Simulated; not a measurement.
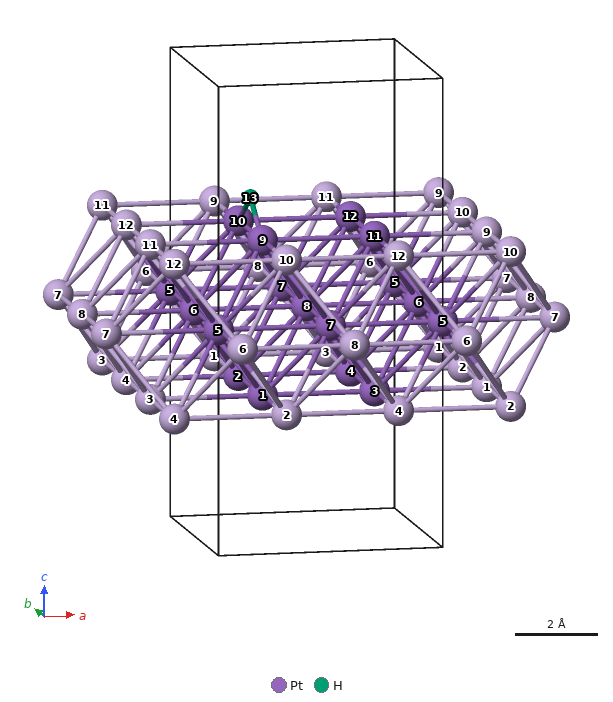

*The structure as given in the input (ball-and-stick view of the cell of the calculation, with the vacuum cut short, seen slightly off an axis; neighbours outside the cell are drawn fainter; atoms are numbered from 1 in the order of the input). An atom can appear more than once, as a periodic image.*

Near neighbours in the periodic cell (some may lie outside the picture): Pt has 8 Pt at 2.77 to 2.81 Å; Pt has 12 Pt at 2.77 to 2.81 Å; Pt has 1 H at 1.62 Å and 8 Pt at 2.77 to 2.81 Å; H has 2 Pt at 1.62 Å.

## Run report: Pt$_{12}$H, geometry relaxation (part 1 of 2)

System: Pt$_{12}$H (slab, 13 atoms in the cell).
Method: DFT PBE, scalar-relativistic, plane waves, PAW, PAW set soft_1, no spin polarisation.

The structure derives from an entry of the Crystallography Open Database. The input holds or restrains some coordinates. Forces given for the steps count only the free coordinates. Figures and captions count atoms from 1; the log counts them from 0 in places.

The program's output:
```
Engine: dft, x86_64-unknown-linux-gnu
Pseudopotentials: kind: paw
Pseudopotential: Pt, paw, valence charge 18, recommended cutoff 420 eV (normal), [file]
Pseudopotential: H, paw, valence charge 1, recommended cutoff 420 eV (normal), [file]
Functional definition: PBE
  parameter kappa = 0.804
  parameter beta = 0.06672455060314922
  exchange = pbe_x(kappa = kappa, mu = beta*pi^2/3)
  correlation = pbe_c(beta = beta)
Crystal: 13 atoms, lattice volume = 609.969 Å³
Basis set: ecut = 420 eV, 11901 PW (Γ), exchange–correlation on 80×80×270 points (8 copies of the dense FFT grid, shifted against one another)
Bands: 131, of which v1, the nominal top of the filled ones, is band 109 counted from 1 (108 counted from 0)
Symmetry: 4 space group operations
Space group: Pmm2 (ITA 25), of the structure as read, at distance tolerance 8.5e-5 Å
k-points: 9 of 25
Non-local potential: Pt, projectors of the file, l = 0: 3, l = 1: 2, l = 2: 2, l = 3: 1
Non-local potential: H, projectors of the file, l = 0: 2, l = 1: 1
PAW form: soft (Blöchl's): semilocal exchange-correlation on the pseudo side does not see the compensation charge
PAW one-centre angular grid: Pt, 590 points (default); XC on 64 Gauss nodes
PAW one-centre angular grid: H, 110 points (default); XC on 64 Gauss nodes
Initial density: superposition of atomic densities (neutral atoms: chi_scale 0, normalization atom)
Initial wavefunctions: pseudopotential atomic-orbital guess
Functional: x = pbe(κ = 0.804, μ = 0.2195149727645171), c = pbe(β = 0.06672455060314922)
SCF iter   1: F=—  HF=-150309.833242 eV  |F-HF|=—  |Δ(HF+E_count)|=         —  Δρ=5.13e-2  dr2=1.86e1  ethr=3.10e-3  p=0.000 e·Å  D=9.28e-6 V/Å  ΔV_dip=-0.00 eV  dr2_dipole=4.66e-2  V_vac-E_F(+/−)=4.74/4.74 eV  ⟨swp⟩=8.2  Hψ=5033  notcnv=0  defer=21
efield: sawtooth ramp at fractional position 0.8073 (placed from the atoms, in the widest stretch of the axis that holds none; the zero of the levels goes with the place), width 0.0400; the density the first Hamiltonian is built on has a dipole p = 0.000 e·Å; the dipole correction subtracts the counter field D = 9.28e-6 V/Å, which shifts the + side's vacuum level by -0.00 eV against the − side's; the planar-averaged density in the ramp window peaks in size at 7.3e-6 e/Å³
preconditioner: auto → LDOS  [metal: Δε(μ)=0.002 eV  Ē_g=6.771 eV  σ=0.100 eV  W_gap=0.01  n_scr=122 (ndim 8)  ℏωp=16.5 eV  f_vac=0.615  D(μ)=22.51/eV (n_scr^D=178)  β→1.0]
SCF iter   2: F=—  HF=-150308.180764 eV  |F-HF|=—  |Δ(HF+E_count)|=    1.65e0  Δρ=3.77e-2  dr2=9.16e0  ethr=3.10e-3  p=-0.036 e·Å  D=-1.08e-2 V/Å  ΔV_dip=0.21 eV  dr2_dipole=3.91e-2  V_vac-E_F(+/−)=6.18/5.97 eV  ⟨swp⟩=3.0  Hψ=3033  notcnv=0  defer=113
SCF iter   3: F=—  HF=-150305.619261 eV  |F-HF|=—  |Δ(HF+E_count)|=    2.56e0  Δρ=9.03e-3  dr2=7.21e-1  ethr=3.10e-3  p=0.003 e·Å  D=9.13e-4 V/Å  ΔV_dip=-0.02 eV  dr2_dipole=1.87e-3  V_vac-E_F(+/−)=5.71/5.72 eV  ⟨swp⟩=2.1  Hψ=2262  notcnv=0  defer=115
SCF iter   4: F=—  HF=-150305.522675 eV  |F-HF|=—  |Δ(HF+E_count)|=   9.66e-2  Δρ=3.79e-3  dr2=4.51e-1  ethr=3.32e-4  p=0.000 e·Å  D=2.31e-5 V/Å  ΔV_dip=-0.00 eV  dr2_dipole=1.62e-4  V_vac-E_F(+/−)=5.56/5.56 eV  ⟨swp⟩=2.8  Hψ=2192  notcnv=0  defer=109
SCF iter   5: F=—  HF=-150305.494550 eV  |F-HF|=—  |Δ(HF+E_count)|=   2.81e-2  Δρ=2.54e-3  dr2=1.03e-1  ethr=2.08e-4  p=0.003 e·Å  D=8.45e-4 V/Å  ΔV_dip=-0.02 eV  dr2_dipole=2.82e-5  V_vac-E_F(+/−)=5.64/5.65 eV  ⟨swp⟩=1.8  Hψ=1157  notcnv=0  defer=109
SCF iter   6: F=—  HF=-150305.490233 eV  |F-HF|=—  |Δ(HF+E_count)|=   4.32e-3  Δρ=7.15e-4  dr2=5.22e-3  ethr=4.76e-5  p=0.002 e·Å  D=5.33e-4 V/Å  ΔV_dip=-0.01 eV  dr2_dipole=6.08e-6  V_vac-E_F(+/−)=5.65/5.66 eV  ⟨swp⟩=2.0  Hψ=1421  notcnv=0  defer=109
SCF iter   7: F=—  HF=-150305.489459 eV  |F-HF|=—  |Δ(HF+E_count)|=   7.74e-4  Δρ=3.14e-4  dr2=1.03e-3  ethr=2.40e-6  p=0.002 e·Å  D=5.19e-4 V/Å  ΔV_dip=-0.01 eV  dr2_dipole=3.84e-8  V_vac-E_F(+/−)=5.64/5.65 eV  ⟨swp⟩=2.7  Hψ=2217  notcnv=0  defer=109
SCF iter   8: F=—  HF=-150305.489573 eV  |F-HF|=—  |Δ(HF+E_count)|=   1.14e-4  Δρ=1.15e-4  dr2=1.78e-4  ethr=4.72e-7  p=0.001 e·Å  D=3.16e-4 V/Å  ΔV_dip=-0.01 eV  dr2_dipole=2.19e-6  V_vac-E_F(+/−)=5.64/5.65 eV  ⟨swp⟩=2.6  Hψ=1932  notcnv=0  defer=109
SCF iter   9: F=—  HF=-150305.489588 eV  |F-HF|=—  |Δ(HF+E_count)|=   1.56e-5  Δρ=5.13e-5  dr2=3.89e-5  ethr=8.22e-8  p=0.001 e·Å  D=3.32e-4 V/Å  ΔV_dip=-0.01 eV  dr2_dipole=6.64e-7  V_vac-E_F(+/−)=5.64/5.65 eV  ⟨swp⟩=2.0  Hψ=1583  notcnv=0  defer=109
SCF iter  10: F=-150305.489582 eV  HF=-150305.489589 eV  |F-HF|=7.60e-6  |Δ(HF+E_count)|=   1.08e-6  Δρ=2.71e-5  dr2=1.15e-5  ethr=7.20e-9  p=0.001 e·Å  D=3.41e-4 V/Å  ΔV_dip=-0.01 eV  dr2_dipole=3.88e-7  V_vac-E_F(+/−)=5.64/5.65 eV  ⟨swp⟩=18.1  Hψ=5914  notcnv=0
SCF 1 converged in 10 iterations: F = -150305.489582 eV  dr2 = 1.15e-5
  greatest PAW one-centre occupation: 1.000 electrons in one spin orbital (limit 2), on the Pt atom at site 6 (counted from 0), in its partial waves of l = 0
relax step   1: F+E_penalty+E_count = -150305.48958184 eV  Δ(F+E_penalty+E_count) = +0.000e0 eV  max|allowed force component| = 1.741e0 eV/Å  Δτ_max = 0.0000 Å  (10 SCF iters, dr2 threshold 1.56e-5 eV, accepted)
Initial density: handed on by an earlier stage of this run
Initial wavefunctions: those handed on with the density
iter 1 solved again at ethr=5.03e-5 eV; its pass at ethr=3.10e-3 eV (dr2=1.09e-1 eV) is discarded
SCF iter   1: F=—  HF=-150305.698276 eV  |F-HF|=—  |Δ(HF+E_count)|=         —  Δρ=3.62e-3  dr2=9.67e-2  ethr=5.03e-5  p=0.001 e·Å  D=3.42e-4 V/Å  ΔV_dip=-0.01 eV  dr2_dipole=6.17e-3  V_vac-E_F(+/−)=5.63/5.64 eV  ⟨swp⟩=2.1  Hψ=4073  notcnv=0  defer=49
efield: sawtooth ramp at fractional position 0.8073 (handed on by an earlier solve), width 0.0400; the density the first Hamiltonian is built on has a dipole p = 0.001 e·Å; the dipole correction subtracts the counter field D = 3.42e-4 V/Å, which shifts the + side's vacuum level by -0.01 eV against the − side's; the planar-averaged density in the ramp window peaks in size at 8.0e-6 e/Å³
preconditioner: auto → LDOS  [metal: Δε(μ)=0.015 eV  Ē_g=6.928 eV  σ=0.100 eV  W_gap=0.08  n_scr=122 (ndim 8)  ℏωp=16.5 eV  f_vac=0.614  D(μ)=25.64/eV (n_scr^D=220)  β→1.0]
SCF iter   2: F=—  HF=-150305.696888 eV  |F-HF|=—  |Δ(HF+E_count)|=   1.39e-3  Δρ=1.69e-3  dr2=4.23e-2  ethr=4.46e-5  p=-0.006 e·Å  D=-1.81e-3 V/Å  ΔV_dip=0.04 eV  dr2_dipole=5.92e-3  V_vac-E_F(+/−)=5.67/5.64 eV  ⟨swp⟩=2.7  Hψ=1849  notcnv=0  defer=49
SCF iter   3: F=—  HF=-150305.691951 eV  |F-HF|=—  |Δ(HF+E_count)|=   4.94e-3  Δρ=8.91e-4  dr2=1.28e-2  ethr=1.95e-5  p=0.002 e·Å  D=6.32e-4 V/Å  ΔV_dip=-0.01 eV  dr2_dipole=4.89e-4  V_vac-E_F(+/−)=5.63/5.64 eV  ⟨swp⟩=2.6  Hψ=1890  notcnv=0  defer=49
SCF iter   4: F=—  HF=-150305.690215 eV  |F-HF|=—  |Δ(HF+E_count)|=   1.74e-3  Δρ=4.42e-4  dr2=3.45e-3  ethr=5.89e-6  p=0.001 e·Å  D=3.11e-4 V/Å  ΔV_dip=-0.01 eV  dr2_dipole=3.80e-4  V_vac-E_F(+/−)=5.63/5.64 eV  ⟨swp⟩=2.1  Hψ=1801  notcnv=0  defer=70
SCF iter   5: F=—  HF=-150305.689945 eV  |F-HF|=—  |Δ(HF+E_count)|=   2.71e-4  Δρ=1.84e-4  dr2=7.41e-4  ethr=1.59e-6  p=0.001 e·Å  D=3.77e-4 V/Å  ΔV_dip=-0.01 eV  dr2_dipole=8.19e-5  V_vac-E_F(+/−)=5.63/5.64 eV  ⟨swp⟩=2.1  Hψ=1670  notcnv=0  defer=79
SCF iter   6: F=-150305.689865 eV  HF=-150305.689915 eV  |F-HF|=5.02e-5  |Δ(HF+E_count)|=   2.99e-5  Δρ=6.78e-5  dr2=6.78e-5  ethr=4.61e-8  p=0.002 e·Å  D=4.50e-4 V/Å  ΔV_dip=-0.01 eV  dr2_dipole=7.74e-7  V_vac-E_F(+/−)=5.63/5.64 eV  ⟨swp⟩=14.7  Hψ=6038  notcnv=0
SCF 2 converged in 6 iterations: F = -150305.689865 eV  dr2 = 6.78e-5
relax step   2: F+E_penalty+E_count = -150305.68986462 eV  Δ(F+E_penalty+E_count) = -2.003e-1 eV  max|allowed force component| = 3.710e-1 eV/Å  Δτ_max = 0.1904 Å  (6 SCF iters, dr2 threshold 1.00e-4 eV, accepted)
SCF iter   1: F=—  HF=-150305.700841 eV  |F-HF|=—  |Δ(HF+E_count)|=         —  Δρ=9.99e-4  dr2=8.09e-3  ethr=4.36e-5  p=0.002 e·Å  D=4.49e-4 V/Å  ΔV_dip=-0.01 eV  dr2_dipole=5.32e-4  V_vac-E_F(+/−)=5.63/5.64 eV  ⟨swp⟩=3.0  Hψ=2188  notcnv=0  defer=69
efield: sawtooth ramp at fractional position 0.8073 (handed on by an earlier solve), width 0.0400; the density the first Hamiltonian is built on has a dipole p = 0.002 e·Å; the dipole correction subtracts the counter field D = 4.49e-4 V/Å, which shifts the + side's vacuum level by -0.01 eV against the − side's; the planar-averaged density in the ramp window peaks in size at 7.7e-6 e/Å³
preconditioner: auto → LDOS  [metal: Δε(μ)=0.017 eV  Ē_g=6.925 eV  σ=0.100 eV  W_gap=0.10  n_scr=122 (ndim 8)  ℏωp=16.5 eV  f_vac=0.614  D(μ)=25.64/eV (n_scr^D=220)  β→1.0]
SCF iter   2: F=—  HF=-150305.700254 eV  |F-HF|=—  |Δ(HF+E_count)|=   5.86e-4  Δρ=4.76e-4  dr2=3.17e-3  ethr=3.73e-6  p=0.000 e·Å  D=3.80e-5 V/Å  ΔV_dip=-0.00 eV  dr2_dipole=3.03e-4  V_vac-E_F(+/−)=5.64/5.64 eV  ⟨swp⟩=3.0  Hψ=2160  notcnv=0  defer=86
SCF iter   3: F=—  HF=-150305.699932 eV  |F-HF|=—  |Δ(HF+E_count)|=   3.22e-4  Δρ=2.63e-4  dr2=1.06e-3  ethr=1.46e-6  p=0.001 e·Å  D=4.38e-4 V/Å  ΔV_dip=-0.01 eV  dr2_dipole=4.45e-5  V_vac-E_F(+/−)=5.63/5.64 eV  ⟨swp⟩=2.7  Hψ=1879  notcnv=0  defer=86
SCF iter   4: F=—  HF=-150305.699792 eV  |F-HF|=—  |Δ(HF+E_count)|=   1.40e-4  Δρ=1.29e-4  dr2=2.90e-4  ethr=4.88e-7  p=0.001 e·Å  D=4.27e-4 V/Å  ΔV_dip=-0.01 eV  dr2_dipole=2.68e-5  V_vac-E_F(+/−)=5.63/5.64 eV  ⟨swp⟩=2.2  Hψ=1685  notcnv=0  defer=86
SCF iter   5: F=—  HF=-150305.699772 eV  |F-HF|=—  |Δ(HF+E_count)|=   2.03e-5  Δρ=5.57e-5  dr2=6.05e-5  ethr=1.34e-7  p=0.001 e·Å  D=4.41e-4 V/Å  ΔV_dip=-0.01 eV  dr2_dipole=5.25e-6  V_vac-E_F(+/−)=5.63/5.64 eV  ⟨swp⟩=2.1  Hψ=1605  notcnv=0  defer=86
SCF iter   6: F=-150305.699768 eV  HF=-150305.699771 eV  |F-HF|=3.28e-6  |Δ(HF+E_count)|=   7.49e-7  Δρ=2.01e-5  dr2=6.17e-6  ethr=3.96e-9  p=0.002 e·Å  D=4.56e-4 V/Å  ΔV_dip=-0.01 eV  dr2_dipole=4.11e-8  V_vac-E_F(+/−)=5.63/5.64 eV  ⟨swp⟩=13.6  Hψ=5837  notcnv=0
SCF 3 converged in 6 iterations: F = -150305.699768 eV  dr2 = 6.17e-6
relax step   3: F+E_penalty+E_count = -150305.69976775 eV  Δ(F+E_penalty+E_count) = -9.903e-3 eV  max|allowed force component| = 3.368e-2 eV/Å  Δτ_max = 0.0595 Å  (6 SCF iters, dr2 threshold 8.60e-6 eV, accepted)
SCF iter   1: F=—  HF=-150305.700115 eV  |F-HF|=—  |Δ(HF+E_count)|=         —  Δρ=8.56e-5  dr2=4.01e-5  ethr=2.88e-7  p=0.002 e·Å  D=4.56e-4 V/Å  ΔV_dip=-0.01 eV  dr2_dipole=2.39e-6  V_vac-E_F(+/−)=5.63/5.64 eV  ⟨swp⟩=3.0  Hψ=2083  notcnv=0
efield: sawtooth ramp at fractional position 0.8073 (handed on by an earlier solve), width 0.0400; the density the first Hamiltonian is built on has a dipole p = 0.002 e·Å; the dipole correction subtracts the counter field D = 4.56e-4 V/Å, which shifts the + side's vacuum level by -0.01 eV against the − side's; the planar-averaged density in the ramp window peaks in size at 7.5e-6 e/Å³
preconditioner: auto → LDOS  [metal: Δε(μ)=0.018 eV  Ē_g=6.930 eV  σ=0.100 eV  W_gap=0.10  n_scr=122 (ndim 8)  ℏωp=16.5 eV  f_vac=0.614  D(μ)=25.59/eV (n_scr^D=220)  β→1.0]
SCF iter   2: F=—  HF=-150305.699864 eV  |F-HF|=—  |Δ(HF+E_count)|=   2.51e-4  Δρ=3.80e-5  dr2=1.98e-5  ethr=1.85e-8  p=0.002 e·Å  D=4.69e-4 V/Å  ΔV_dip=-0.01 eV  dr2_dipole=1.55e-6  V_vac-E_F(+/−)=5.63/5.64 eV  ⟨swp⟩=3.0  Hψ=2194  notcnv=0
SCF iter   3: F=—  HF=-150305.699862 eV  |F-HF|=—  |Δ(HF+E_count)|=   1.61e-6  Δρ=1.87e-5  dr2=6.35e-6  ethr=9.11e-9  p=0.001 e·Å  D=4.40e-4 V/Å  ΔV_dip=-0.01 eV  dr2_dipole=3.15e-7  V_vac-E_F(+/−)=5.63/5.64 eV  ⟨swp⟩=2.3  Hψ=1878  notcnv=0
SCF iter   4: F=—  HF=-150305.699862 eV  |F-HF|=—  |Δ(HF+E_count)|=   7.38e-7  Δρ=7.91e-6  dr2=1.10e-6  ethr=2.92e-9  p=0.001 e·Å  D=4.38e-4 V/Å  ΔV_dip=-0.01 eV  dr2_dipole=1.81e-7  V_vac-E_F(+/−)=5.63/5.64 eV  ⟨swp⟩=2.7  Hψ=1881  notcnv=0
SCF iter   5: F=—  HF=-150305.699862 eV  |F-HF|=—  |Δ(HF+E_count)|=   3.30e-8  Δρ=3.23e-6  dr2=3.01e-7  ethr=5.08e-10  p=0.001 e·Å  D=4.36e-4 V/Å  ΔV_dip=-0.01 eV  dr2_dipole=5.64e-8  V_vac-E_F(+/−)=5.63/5.64 eV  ⟨swp⟩=2.0  Hψ=1445  notcnv=0
SCF iter   6: F=-150305.699862 eV  HF=-150305.699862 eV  |F-HF|=1.30e-8  |Δ(HF+E_count)|=   7.15e-8  Δρ=1.02e-6  dr2=1.61e-8  ethr=4.61e-11  p=0.001 e·Å  D=4.34e-4 V/Å  ΔV_dip=-0.01 eV  dr2_dipole=1.82e-9  V_vac-E_F(+/−)=5.63/5.64 eV  ⟨swp⟩=10.6  Hψ=4498  notcnv=0
SCF 4 converged in 6 iterations: F = -150305.699862 eV  dr2 = 1.61e-8
relax step   4: F+E_penalty+E_count = -150305.69986180 eV  Δ(F+E_penalty+E_count) = -9.405e-5 eV  max|allowed force component| = 2.112e-4 eV/Å  Δτ_max = 0.0052 Å  (6 SCF iters, accepted)
```

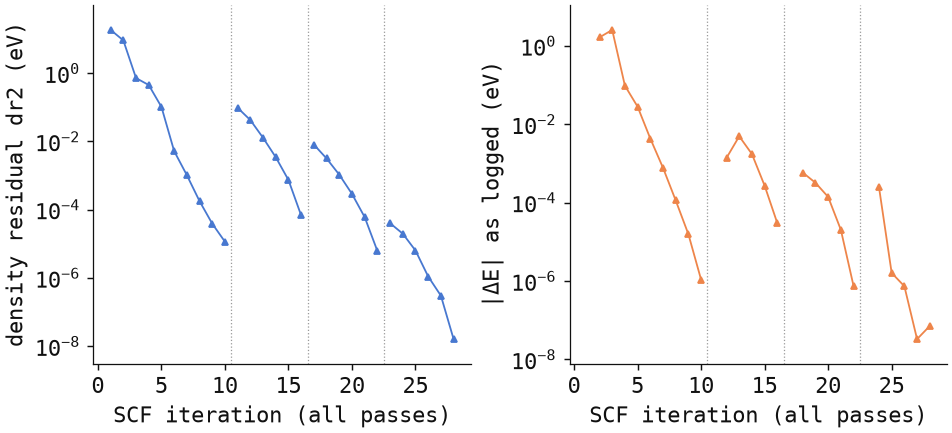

*Convergence of the self-consistent field: density residual dr2 and size of the energy change against the SCF iteration. The dotted lines part the SCF passes of the relaxation: geometry steps, rejected trials and re-solves on a re-selected basis.*

The passes take 10, 6, 6 and 6 iterations.

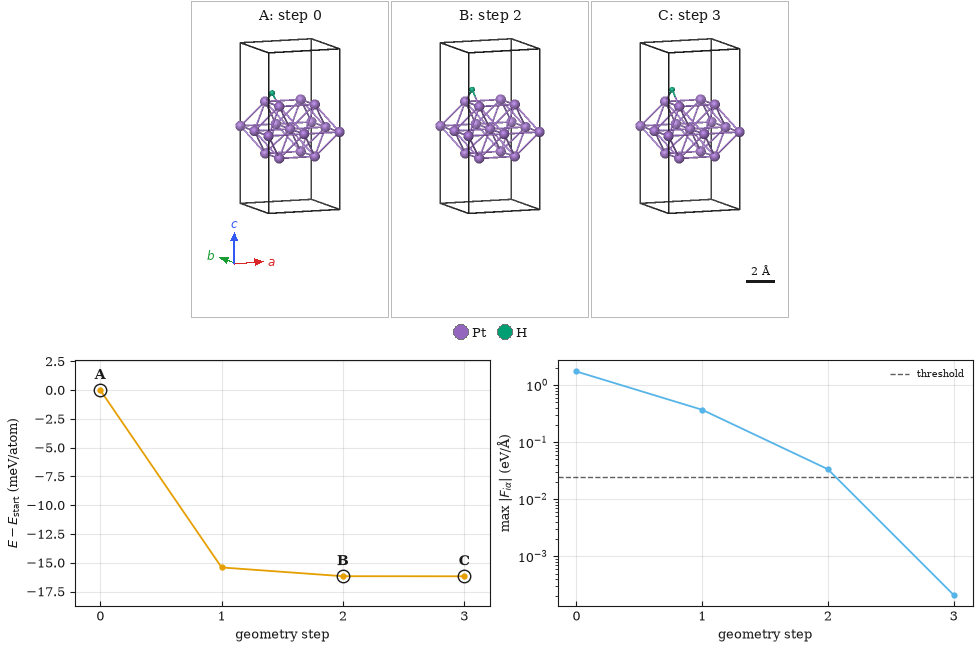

*Frames of the restrained relaxation (ball-and-stick view of the cell of the calculation, with the vacuum cut short, seen slightly off an axis) above the curves, on which the letters mark them (the first geometry is step 0 here and step 1 in the log).*

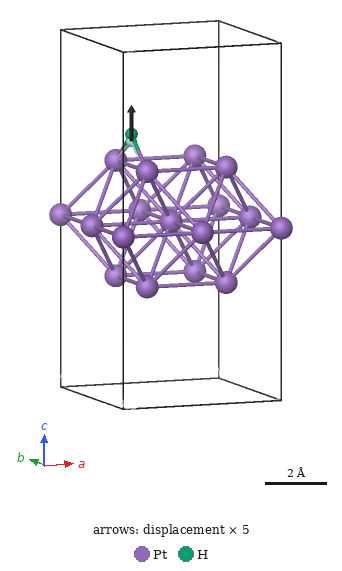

*Start (faint) and end (solid) with the displacements as black arrows, magnified 5 times (ball-and-stick view of the cell of the calculation, with the vacuum cut short, seen slightly off an axis).*

The energy falls by 16.2 meV per atom in 3 geometry steps. The largest force component goes from 1.7 to 0.00021 eV/Å. The largest move is that of H13, 0.24 Å. Pt stays in place. The cell stays as it was. Distances before and after: Pt10–H13 1.624 → 1.760 Å. Among the angles that change: Pt9–H13–Pt10 119.6° → 105.8°. (Atoms are counted from 1 in the order of the input.)

```
SCF converged after 6 iterations
Free energy (F): -150305.699862 eV
Harris-Foulkes:  -150305.699862 eV  (|F-HF|=1.30e-8)
Internal energy: -150305.571885 eV  (E = F + TS)
E sigma→0 (E₀):  -150305.635874 eV
Entropy (-TS):   -0.127977 eV (-9.844 meV/atom)
Fermi energy:    2.979541 eV
Dipole field:    D = 0.000401 V/Å  (p = 0.001352 e·Å, saw-weighted, corrected)
Work function:   Φ+ = 5.6313 eV   Φ− = 5.6391 eV
Levels:          The Fermi level and band energies are counted from a zero that moves with the ramp; work functions are not
--- Per-component energies (eV) ---
  E_band       = -5847.027561
  E_kinetic    = 7161.179160
  E_local      = -237135.579278  (includes V_loc(G=0)·N_el)
  E_nonlocal   = 2448.329567
  E_hartree    = 114369.614353
  E_xc         = -2783.133847
  E_vxc        = -3248.767716  (∫ρ·V_xc dr)
  E_paw        = -113806.871706  (= ΣΔE_a)
  E_vpaw       = -3811.460562  (= ΣTr[D̂ρ^β])
  E_aug_tail   = 0.013179  (compensation charges beyond the density's cutoff)
  E_efield     = 0.000000  (sawtooth field / dipole correction)
  E_vefield    = 0.034363  (∫n·V_field dr)
  E_ewald      = 79440.876687
  E_smearing   = -0.127977  (= −TS)
  E_closure    = -0.000000  (closes the sum)
  Σ components = -150305.699862   (vs F -150305.699862, Δ=0.00e0)
```

Run time: a run of the PBE relaxation behind this (13 atoms in its input) took 65 s on 4 threads of Intel Xeon Platinum 8488C (Sapphire Rapids), with a peak memory of 2 GiB. Launch command: `dft run input.yaml --threads 4 --pin off --max-ram 12288MiB --backend cpu --events-out ev --progress --plain --runs-dir out`. The host was shared with other jobs. The program was a development build.
